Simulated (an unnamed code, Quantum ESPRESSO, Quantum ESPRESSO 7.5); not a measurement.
## The work function of Cd(0001), 6 layers, level by level

Wanted: work functions and the surface dipole of Cd(0001), 6 layers at several levels, with their cost.

Program: Quantum ESPRESSO 7.5. Level of theory: plane-wave DFT, PBE, GBRV ultrasoft pseudopotentials (geometry and cross-check by the unnamed code with PAW datasets; geometry under PBE). Results are calculated unless marked as measured.

**Measured values to reproduce.**

“Anisotropic work function of elemental crystals” (2019, arxiv:1902.07811) quotes from earlier work for Cd (polycrystalline sample, no single face): work function, loosely compared (polycrystalline sample, no single face) 4.08 eV.

## (1) The starting structure

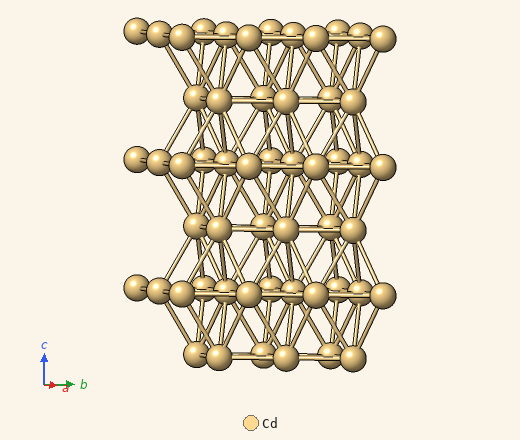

The starting structure, seen from the side, with the c axis up (cadmium orange). 2×3×1 cells are drawn. Some periodic images of atoms are drawn too.

The cell holds 6 atoms: 6 Cd. Its edges and angles: a = 2.980 Å, b = 2.980 Å, c = 30.051 Å, α = 90.0°, β = 90.0°, γ = 60.0°. It derives from Cd. Vacuum lies along c.

## (2) Geometry from the unnamed code

The geometry comes first, from a plane-wave PAW code, so that the later runs on this slab share one structure.

File input.yaml:

```yaml
crystal:
  lattice:
    - [2.98, 0.0, 0.0]
    - [1.49, 2.5807557033, 0.0]
    - [0.0, 0.0, 30.0507]
  atoms:
    - { symbol: Cd, position: [0.6666666667, 0.6666666667, 0.2662167603] }
    - { symbol: Cd, position: [0.0, 0.0, 0.3597300562] }
    - { symbol: Cd, position: [0.6666666667, 0.6666666667, 0.4532433521] }
    - { symbol: Cd, position: [0.0, 0.0, 0.5467566479] }
    - { symbol: Cd, position: [0.6666666667, 0.6666666667, 0.6402699438] }
    - { symbol: Cd, position: [0.0, 0.0, 0.7337832397] }
kpoints:
  mp_grid: { grid: [12, 12, 1] }
hamiltonian:
  xc: pbe
scf:
  occupations: { method: fermi_dirac, width: 0.1 }
  convergence: { dr2_threshold: 1.0e-08 }
efield:
  axis: 3
  dipole_correction: true
  ramp_position: 0.97
  ramp_width: 0.04
relax:
  f_tol: 0.01
  constraints: [{ sites: [2, 3] }]
output:
  write_potential: true
  write_density: true
  volumetric_format: npy
```

The run is started by

```sh
$ dft run input.yaml --threads 4 --pin off --max-ram 8192MiB --backend cpu --events-out ev --progress --plain --runs-dir out
```

Numbers of over 12 decimals in the logs are rounded to 6 here.

Output:

```text
Engine: dft, x86_64-unknown-linux-gnu
Pseudopotentials: kind: paw
Pseudopotential: Cd, paw, valence charge 20, recommended cutoff 420 eV (normal), Cd.paw
Functional definition: PBE
  parameter kappa = 0.804
  parameter beta = 0.066725
  exchange = pbe_x(kappa = kappa, mu = beta*pi^2/3)
  correlation = pbe_c(beta = beta)
Crystal: 6 atoms, lattice volume = 231.109 Å³
Basis set: ecut = 420 eV, 4385 PW (Γ), exchange–correlation on 40×40×432 points (8 copies of the dense FFT grid, shifted against one another)
Bands: 72, of which v1, the nominal top of the filled ones, is band 60 counted from 1 (59 counted from 0)
Symmetry: 6 space group operations
k-points: 19 of 144 (time reversal used)
Non-local potential: Cd, projectors of the file, l = 0: 3, l = 1: 2, l = 2: 2, l = 3: 1
PAW form: soft (Blöchl's): semilocal exchange-correlation on the pseudo side does not see the compensation charge
PAW one-centre angular grid: Cd, 590 points (default); XC on 64 Gauss nodes
Initial density: superposition of atomic densities (neutral atoms: chi_scale 0, normalization atom), corrected by the library's trained network
Initial wavefunctions: pseudopotential atomic-orbital guess
Functional: x = pbe(κ = 0.804, μ = 0.219515), c = pbe(β = 0.066725)
SCF iter   1: F=—  HF=-49526.526582 eV  |F-HF|=—  |Δ(HF+E_count)|=         —  Δρ=1.53e-3  dr2=1.10e-1  ethr=1.77e-3  p=0.001 e·Å  D=7.91e-4 V/Å  ΔV_dip=-0.02 eV  dr2_dipole=3.93e-4  V_vac-E_F(+/−)=3.77/3.80 eV  ⟨swp⟩=8.3  Hψ=5430  notcnv=0  defer=24
efield: sawtooth ramp at fractional position 0.9700 (set: `efield.ramp_position`, or a place that a band, a saddle search or an elastic batch's reference lends), width 0.0400; the density the first Hamiltonian is built on has a dipole p = 0.001 e·Å; the dipole correction subtracts the counter field D = 7.91e-4 V/Å, which shifts the + side's vacuum level by -0.02 eV against the − side's; the planar-averaged density in the ramp window peaks in size at 4.9e-5 e/Å³
preconditioner: auto → LDOS  [metal: Δε(μ)=0.125 eV  Ē_g=12.376 eV  σ=0.100 eV  W_gap=0.30  n_scr=40 (ndim 8)  ℏωp=20.7 eV  f_vac=0.424  D(μ)=1.52/eV (n_scr^D=10)  β→1.0]
SCF iter   2: F=—  HF=-49526.518056 eV  |F-HF|=—  |Δ(HF+E_count)|=   8.53e-3  Δρ=1.28e-3  dr2=7.17e-3  ethr=9.16e-5  p=0.000 e·Å  D=1.05e-4 V/Å  ΔV_dip=-0.00 eV  dr2_dipole=1.36e-6  V_vac-E_F(+/−)=3.81/3.81 eV  ⟨swp⟩=2.1  Hψ=2226  notcnv=0  defer=44
SCF iter   3: F=—  HF=-49526.516974 eV  |F-HF|=—  |Δ(HF+E_count)|=   1.08e-3  Δρ=7.02e-4  dr2=1.75e-3  ethr=5.98e-6  p=0.000 e·Å  D=3.94e-5 V/Å  ΔV_dip=-0.00 eV  dr2_dipole=4.71e-7  V_vac-E_F(+/−)=3.79/3.80 eV  ⟨swp⟩=2.0  Hψ=2182  notcnv=0  defer=44
SCF iter   4: F=—  HF=-49526.516616 eV  |F-HF|=—  |Δ(HF+E_count)|=   3.58e-4  Δρ=5.88e-5  dr2=7.46e-5  ethr=1.46e-6  p=0.000 e·Å  D=2.81e-5 V/Å  ΔV_dip=-0.00 eV  dr2_dipole=2.07e-7  V_vac-E_F(+/−)=3.80/3.80 eV  ⟨swp⟩=2.0  Hψ=1995  notcnv=0  defer=44
SCF iter   5: F=—  HF=-49526.516572 eV  |F-HF|=—  |Δ(HF+E_count)|=   4.35e-5  Δρ=3.38e-5  dr2=2.29e-6  ethr=6.22e-8  p=0.000 e·Å  D=5.50e-6 V/Å  ΔV_dip=-0.00 eV  dr2_dipole=9.32e-10  V_vac-E_F(+/−)=3.80/3.80 eV  ⟨swp⟩=2.1  Hψ=1849  notcnv=0  defer=44
SCF iter   6: F=—  HF=-49526.516850 eV  |F-HF|=—  |Δ(HF+E_count)|=   2.77e-4  Δρ=6.89e-6  dr2=2.01e-7  ethr=1.91e-9  p=0.000 e·Å  D=3.39e-6 V/Å  ΔV_dip=-0.00 eV  dr2_dipole=1.23e-10  V_vac-E_F(+/−)=3.80/3.80 eV  ⟨swp⟩=2.0  Hψ=2149  notcnv=0  defer=44
SCF iter   7: F=—  HF=-49526.516850 eV  |F-HF|=—  |Δ(HF+E_count)|=   8.39e-8  Δρ=2.13e-6  dr2=2.78e-8  ethr=1.67e-10  p=0.000 e·Å  D=1.93e-6 V/Å  ΔV_dip=-0.00 eV  dr2_dipole=8.74e-11  V_vac-E_F(+/−)=3.80/3.80 eV  ⟨swp⟩=2.0  Hψ=1924  notcnv=0  defer=44
SCF iter   8: F=-49526.516850 eV  HF=-49526.516850 eV  |F-HF|=1.16e-10  |Δ(HF+E_count)|=   9.06e-9  Δρ=5.84e-7  dr2=1.25e-9  ethr=8.33e-12  p=0.000 e·Å  D=8.32e-7 V/Å  ΔV_dip=-0.00 eV  dr2_dipole=3.13e-12  V_vac-E_F(+/−)=3.80/3.80 eV  ⟨swp⟩=8.3  Hψ=7812  notcnv=0
SCF 1 converged in 8 iterations: F = -49526.516850 eV  dr2 = 1.25e-9
  greatest PAW one-centre occupation: 1.000 electrons in one spin orbital (limit 2), on the Cd atom at site 4 (counted from 0), in its partial waves of l = 0
relax step   1: F+E_penalty+E_count = -49526.51684971 eV  Δ(F+E_penalty+E_count) = +0.000e0 eV  max|allowed force component| = 1.212e-1 eV/Å  Δτ_max = 0.0000 Å  (8 SCF iters, accepted)
Initial density: handed on by an earlier stage of this run
Initial wavefunctions: those handed on with the density
iter 1 solved again at ethr=1.70e-5 eV; its pass at ethr=3.10e-3 eV (dr2=2.04e-2 eV) is discarded
SCF iter   1: F=—  HF=-49526.544107 eV  |F-HF|=—  |Δ(HF+E_count)|=         —  Δρ=3.15e-3  dr2=1.88e-2  ethr=1.70e-5  p=0.000 e·Å  D=7.90e-7 V/Å  ΔV_dip=-0.00 eV  dr2_dipole=2.08e-12  V_vac-E_F(+/−)=3.83/3.83 eV  ⟨swp⟩=2.0  Hψ=5495  notcnv=0  defer=34
efield: sawtooth ramp at fractional position 0.9700 (set: `efield.ramp_position`, or a place that a band, a saddle search or an elastic batch's reference lends), width 0.0400; the density the first Hamiltonian is built on has a dipole p = 0.000 e·Å; the dipole correction subtracts the counter field D = 7.90e-7 V/Å, which shifts the + side's vacuum level by -0.00 eV against the − side's; the planar-averaged density in the ramp window peaks in size at 5.6e-7 e/Å³
preconditioner: auto → LDOS  [metal: Δε(μ)=0.070 eV  Ē_g=12.321 eV  σ=0.100 eV  W_gap=0.17  n_scr=40 (ndim 8)  ℏωp=20.7 eV  f_vac=0.411  D(μ)=1.59/eV (n_scr^D=10)  β→1.0]
SCF iter   2: F=—  HF=-49526.548732 eV  |F-HF|=—  |Δ(HF+E_count)|=   4.63e-3  Δρ=1.66e-3  dr2=1.72e-2  ethr=1.57e-5  p=0.000 e·Å  D=1.07e-5 V/Å  ΔV_dip=-0.00 eV  dr2_dipole=1.67e-8  V_vac-E_F(+/−)=3.76/3.76 eV  ⟨swp⟩=2.1  Hψ=2216  notcnv=0  defer=34
SCF iter   3: F=—  HF=-49526.546048 eV  |F-HF|=—  |Δ(HF+E_count)|=   2.68e-3  Δρ=3.88e-4  dr2=3.72e-4  ethr=1.44e-5  p=-0.000 e·Å  D=-2.29e-6 V/Å  ΔV_dip=0.00 eV  dr2_dipole=7.84e-10  V_vac-E_F(+/−)=3.80/3.80 eV  ⟨swp⟩=2.0  Hψ=2023  notcnv=0  defer=34
SCF iter   4: F=—  HF=-49526.546148 eV  |F-HF|=—  |Δ(HF+E_count)|=   9.97e-5  Δρ=1.99e-4  dr2=9.94e-5  ethr=3.10e-7  p=0.000 e·Å  D=5.78e-6 V/Å  ΔV_dip=-0.00 eV  dr2_dipole=8.81e-11  V_vac-E_F(+/−)=3.79/3.79 eV  ⟨swp⟩=2.0  Hψ=2131  notcnv=0  defer=34
SCF iter   5: F=—  HF=-49526.546181 eV  |F-HF|=—  |Δ(HF+E_count)|=   3.32e-5  Δρ=3.89e-5  dr2=5.02e-6  ethr=8.29e-8  p=0.000 e·Å  D=3.70e-7 V/Å  ΔV_dip=-0.00 eV  dr2_dipole=5.87e-10  V_vac-E_F(+/−)=3.79/3.79 eV  ⟨swp⟩=2.0  Hψ=2125  notcnv=0  defer=34
SCF iter   6: F=—  HF=-49526.546439 eV  |F-HF|=—  |Δ(HF+E_count)|=   2.58e-4  Δρ=8.95e-6  dr2=1.88e-7  ethr=4.19e-9  p=0.000 e·Å  D=1.03e-6 V/Å  ΔV_dip=-0.00 eV  dr2_dipole=6.80e-11  V_vac-E_F(+/−)=3.79/3.79 eV  ⟨swp⟩=2.2  Hψ=2048  notcnv=0  defer=37
SCF iter   7: F=—  HF=-49526.546439 eV  |F-HF|=—  |Δ(HF+E_count)|=   1.54e-7  Δρ=2.90e-6  dr2=2.45e-8  ethr=1.57e-10  p=0.000 e·Å  D=6.14e-7 V/Å  ΔV_dip=-0.00 eV  dr2_dipole=4.17e-11  V_vac-E_F(+/−)=3.79/3.79 eV  ⟨swp⟩=2.0  Hψ=2035  notcnv=0  defer=37
SCF iter   8: F=-49526.546439 eV  HF=-49526.546439 eV  |F-HF|=1.53e-9  |Δ(HF+E_count)|=   6.01e-9  Δρ=6.60e-7  dr2=7.26e-10  ethr=8.33e-12  p=0.000 e·Å  D=7.16e-7 V/Å  ΔV_dip=-0.00 eV  dr2_dipole=6.50e-12  V_vac-E_F(+/−)=3.79/3.79 eV  ⟨swp⟩=8.2  Hψ=8016  notcnv=0
SCF 2 converged in 8 iterations: F = -49526.546439 eV  dr2 = 7.26e-10
  greatest PAW one-centre occupation: 1.000 electrons in one spin orbital (limit 2), on the Cd atom at site 1 (counted from 0), in its partial waves of l = 0
relax step   2: F+E_penalty+E_count = -49526.54643901 eV  Δ(F+E_penalty+E_count) = -2.959e-2 eV  max|allowed force component| = 2.188e-2 eV/Å  Δτ_max = 0.1941 Å  (8 SCF iters, accepted)
SCF iter   1: F=—  HF=-49526.548777 eV  |F-HF|=—  |Δ(HF+E_count)|=         —  Δρ=1.36e-3  dr2=3.77e-3  ethr=2.79e-5  p=0.000 e·Å  D=8.53e-7 V/Å  ΔV_dip=-0.00 eV  dr2_dipole=2.61e-11  V_vac-E_F(+/−)=3.80/3.80 eV  ⟨swp⟩=5.9  Hψ=3719  notcnv=0  defer=44
efield: sawtooth ramp at fractional position 0.9700 (set: `efield.ramp_position`, or a place that a band, a saddle search or an elastic batch's reference lends), width 0.0400; the density the first Hamiltonian is built on has a dipole p = 0.000 e·Å; the dipole correction subtracts the counter field D = 8.53e-7 V/Å, which shifts the + side's vacuum level by -0.00 eV against the − side's; the planar-averaged density in the ramp window peaks in size at 1.3e-6 e/Å³
preconditioner: auto → LDOS  [metal: Δε(μ)=0.157 eV  Ē_g=12.282 eV  σ=0.100 eV  W_gap=0.37  n_scr=40 (ndim 8)  ℏωp=20.7 eV  f_vac=0.406  D(μ)=1.52/eV (n_scr^D=10)  β→1.0]
SCF iter   2: F=—  HF=-49526.549531 eV  |F-HF|=—  |Δ(HF+E_count)|=   7.54e-4  Δρ=7.08e-4  dr2=3.17e-3  ethr=3.15e-6  p=0.000 e·Å  D=1.56e-5 V/Å  ΔV_dip=-0.00 eV  dr2_dipole=3.29e-7  V_vac-E_F(+/−)=3.78/3.78 eV  ⟨swp⟩=2.0  Hψ=2302  notcnv=0  defer=45
SCF iter   3: F=—  HF=-49526.549060 eV  |F-HF|=—  |Δ(HF+E_count)|=   4.72e-4  Δρ=1.74e-4  dr2=6.60e-5  ethr=2.64e-6  p=0.000 e·Å  D=8.88e-6 V/Å  ΔV_dip=-0.00 eV  dr2_dipole=6.29e-8  V_vac-E_F(+/−)=3.79/3.79 eV  ⟨swp⟩=2.1  Hψ=1942  notcnv=0  defer=45
SCF iter   4: F=—  HF=-49526.549067 eV  |F-HF|=—  |Δ(HF+E_count)|=   7.24e-6  Δρ=7.94e-5  dr2=1.59e-5  ethr=5.50e-8  p=0.000 e·Å  D=7.10e-7 V/Å  ΔV_dip=-0.00 eV  dr2_dipole=7.43e-10  V_vac-E_F(+/−)=3.79/3.79 eV  ⟨swp⟩=2.9  Hψ=2360  notcnv=0  defer=45
SCF iter   5: F=—  HF=-49526.548986 eV  |F-HF|=—  |Δ(HF+E_count)|=   8.12e-5  Δρ=1.61e-5  dr2=1.09e-6  ethr=1.32e-8  p=0.000 e·Å  D=1.50e-6 V/Å  ΔV_dip=-0.00 eV  dr2_dipole=3.81e-10  V_vac-E_F(+/−)=3.79/3.79 eV  ⟨swp⟩=2.0  Hψ=2113  notcnv=0  defer=45
SCF iter   6: F=—  HF=-49526.549274 eV  |F-HF|=—  |Δ(HF+E_count)|=   2.88e-4  Δρ=3.72e-6  dr2=4.10e-8  ethr=9.07e-10  p=0.000 e·Å  D=1.00e-6 V/Å  ΔV_dip=-0.00 eV  dr2_dipole=2.91e-14  V_vac-E_F(+/−)=3.79/3.79 eV  ⟨swp⟩=2.0  Hψ=1955  notcnv=0  defer=45
SCF iter   7: F=-49526.549274 eV  HF=-49526.549274 eV  |F-HF|=2.20e-9  |Δ(HF+E_count)|=   3.03e-8  Δρ=1.29e-6  dr2=4.86e-9  ethr=8.33e-12  p=0.000 e·Å  D=6.76e-7 V/Å  ΔV_dip=-0.00 eV  dr2_dipole=3.60e-12  V_vac-E_F(+/−)=3.79/3.79 eV  ⟨swp⟩=8.2  Hψ=8136  notcnv=0
SCF 3 converged in 7 iterations: F = -49526.549274 eV  dr2 = 4.86e-9
relax step   3: F+E_penalty+E_count = -49526.54927374 eV  Δ(F+E_penalty+E_count) = -2.835e-3 eV  max|allowed force component| = 3.723e-3 eV/Å  Δτ_max = 0.0726 Å  (7 SCF iters, accepted)
NSCF: frozen V_eff on 19 k-points
the band table was solved once a step of the walk had ended and its energy, with any forces and stress, was formed, with the checks that follow a solve (6402 applications of the Hamiltonian). They found nothing against the state; the energy, forces and stress were not computed again (output.eigenvalues in the input reference)
WARN: The output density's exchange-correlation potential varies sharply where the density is thin. Do not read a vacuum level from v_tot or v_xc, or from such a field of the output density. On a cell that repeats whose density bears no net charge and no dipole along the vacuum's axis use v_es (v_loc + v_h of the components); under efield.dipole_correction with no amplitude use v_es + v_field, which holds any externa [...]
SCF converged after 7 iterations
Free energy (F): -49526.549274 eV
Harris-Foulkes:  -49526.549274 eV  (|F-HF|=2.20e-9)
Internal energy: -49526.499718 eV  (E = F + TS)
E sigma→0 (E₀):  -49526.524496 eV
Entropy (-TS):   -0.049556 eV (-8.259 meV/atom)
Fermi energy:    6.614405 eV
Dipole field:    D = 0.000003 V/Å  (p = 0.000004 e·Å, saw-weighted, corrected)
Work function:   Φ+ = 3.7883 eV   Φ− = 3.7884 eV
Levels:          The Fermi level and band energies are counted from a zero that moves with the ramp; work functions are not
--- Per-component energies (eV) ---
  E_band       = -3335.651581
  E_kinetic    = 3027.642878
  E_local      = -171388.836459  (includes V_loc(G=0)·N_el)
  E_nonlocal   = 191.837123
  E_hartree    = 84697.388508
  E_xc         = -1062.192711
  E_vxc        = -1332.201754  (∫ρ·V_xc dr)
  E_paw        = -24491.740529  (= ΣΔE_a)
  E_vpaw       = -3228.867557  (= ΣTr[D̂ρ^β])
  E_aug_tail   = 0.000084  (compensation charges beyond the density's cutoff)
  E_efield     = 0.000000  (sawtooth field / dipole correction)
  E_vefield    = -0.000110  (∫n·V_field dr)
  E_ewald      = 59499.401389
  E_smearing   = -0.049556  (= −TS)
  E_closure    = 0.000000  (closes the sum)
  Σ components = -49526.549274   (vs F -49526.549274, Δ=0.00e0)
--- Forces (eV/Å), atoms counted from 1 ---
  atom   1  Cd    -0.00000000     0.00000000    -0.00372180
  atom   2  Cd     0.00000000    -0.00000000     0.00137246
  atom   3  Cd    -0.00000000     0.00000000    -0.13019540
  atom   4  Cd     0.00000000    -0.00000000     0.13019566
  atom   5  Cd    -0.00000000     0.00000000    -0.00137359
  atom   6  Cd     0.00000000    -0.00000000     0.00372270
  max |Σ_I F_I| component: 2.81e-8 eV/Å
--- Band table (eV; the first three rows and the last of 19) ---
  k-point 0: bands = [... 56 lower, -0.9201, 0.0842, 1.1016, 2.3770, 4.1772, 5.7628, 7.4188, 9.1727, ... 8 higher]
  k-point 1: bands = [... 56 lower, -0.7371, 0.2585, 1.2653, 2.5102, 4.4138, 5.9564, 7.5976, 9.3327, ... 8 higher]
  k-point 2: bands = [... 56 lower, -0.2200, 0.7630, 1.7447, 2.9177, 5.0867, 6.5248, 8.1229, 9.8060, ... 8 higher]
  k-point 18: bands = [... 56 lower, 7.2407, 7.2543, 7.2543, 7.7039, 7.7308, 7.7308, 8.1927, 8.5807, ... 8 higher]
--- Relaxed structure (3 steps of the walk, 3 accepted, 0 SCFs on fresh bases) ---
  F+E_penalty+E_count = -49526.54927374 eV   max|allowed force component| = 3.723e-3 eV/Å
  atoms:
    - { symbol: Cd, position: [0.666667, 0.666667, 0.257341] }
    - { symbol: Cd, position: [0, 0, 0.354468] }
    - { symbol: Cd, position: [0.666667, 0.666667, 0.453243] }
    - { symbol: Cd, position: [0.0, 0.0, 0.546757] }
    - { symbol: Cd, position: [0.666667, 0.666667, 0.645532] }
    - { symbol: Cd, position: [0, 0, 0.742659] }
```

Wall time 22 s (4 threads of Intel Xeon Platinum 8259CL at 2.50GHz (Skylake/Cascade Lake), shared host); peak memory 0.94 GiB.

The steps of the relaxation:

| step | energy less that of the first step (eV) | largest force component (eV/Å) |
| --- | --- | --- |
| 1 | 0.0000 | 0.1212 |
| 2 | -0.0296 | 0.0219 |
| 3 | -0.0324 | 0.0037 |

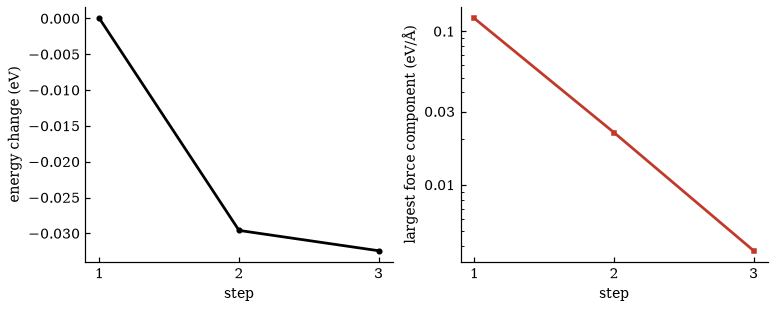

Energy and largest force along the relaxation.

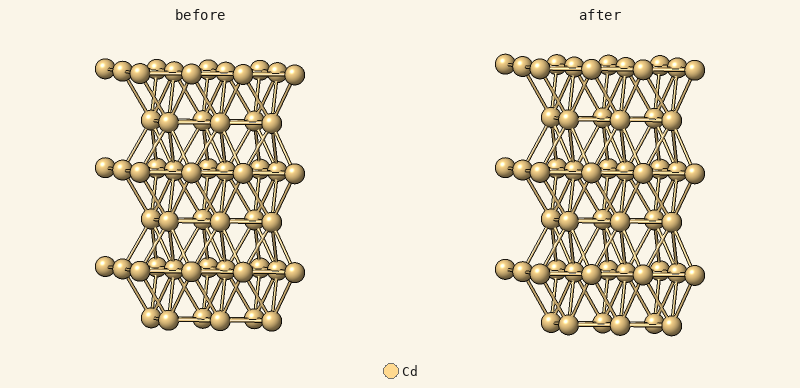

The structure before and after the relaxation, drawn at the same scale.

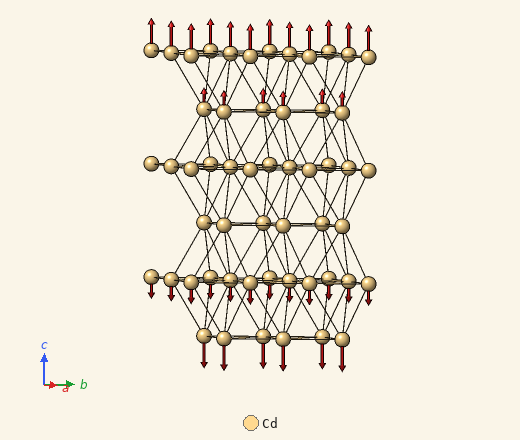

Displacements in the relaxation, exaggerated; the longest in the cell stands for 0.27 Å. 2×3×1 cells are drawn. Some periodic images of atoms are drawn too.

The atoms that moved most (Å):

| atom | dx | dy | dz | length |
| --- | --- | --- | --- | --- |
| Cd1 | 0.000 | 0.000 | -0.267 | 0.267 |
| Cd6 | 0.000 | 0.000 | 0.267 | 0.267 |
| Cd5 | 0.000 | 0.000 | 0.158 | 0.158 |
| Cd2 | 0.000 | 0.000 | -0.158 | 0.158 |

The relaxed structure:

```cif
data_structure
_symmetry_space_group_name_H-M 'P 1'
_symmetry_Int_Tables_number 1
_cell_length_a 2.9800
_cell_length_b 2.9800
_cell_length_c 30.0507
_cell_angle_alpha 90.000
_cell_angle_beta 90.000
_cell_angle_gamma 60.000
_cell_volume 231.11
loop_
_atom_site_label
_atom_site_type_symbol
_atom_site_fract_x
_atom_site_fract_y
_atom_site_fract_z
_atom_site_occupancy
Cd1 Cd 0.66667 0.66667 0.25734 1
Cd2 Cd 0.00000 0.00000 0.35447 1
Cd3 Cd 0.66667 0.66667 0.45324 1
Cd4 Cd 0.00000 0.00000 0.54676 1
Cd5 Cd 0.66667 0.66667 0.64553 1
Cd6 Cd 0.00000 0.00000 0.74266 1
```

The relaxation lowers the energy by 5 meV an atom. Held were the atoms numbered 3 and 4; the forces quoted are those on the free ones.

Numbers from this step:

* free energy: -49526.5493 eV
* energy at zero smearing: -49526.5245 eV
* smearing term TS: 0.04956 eV
* Fermi energy: 6.614 eV
* symmetry operations: 6
* work function of the upper face: 3.788 eV
* work function of the lower face: 3.788 eV
* dipole along the normal: 3.89e-6 e·Å

(Part 1 of 6 ends here.)

[Logs are printed without paths, hosts, clocks, repeated set-up lines and the standing remarks that a program may print on its own settings, such as how far it seeks lower states.]

[Hosts, paths, dates, database ids (printed as entryN), source tags and the programs' standing remarks are cut or masked in the printed files.]

[Maps of the electrostatic potential energy from the unnamed code leave out the sawtooth potential of an applied field or a dipole correction, so their vacuum need not be flat; planar profiles and work functions include it.]
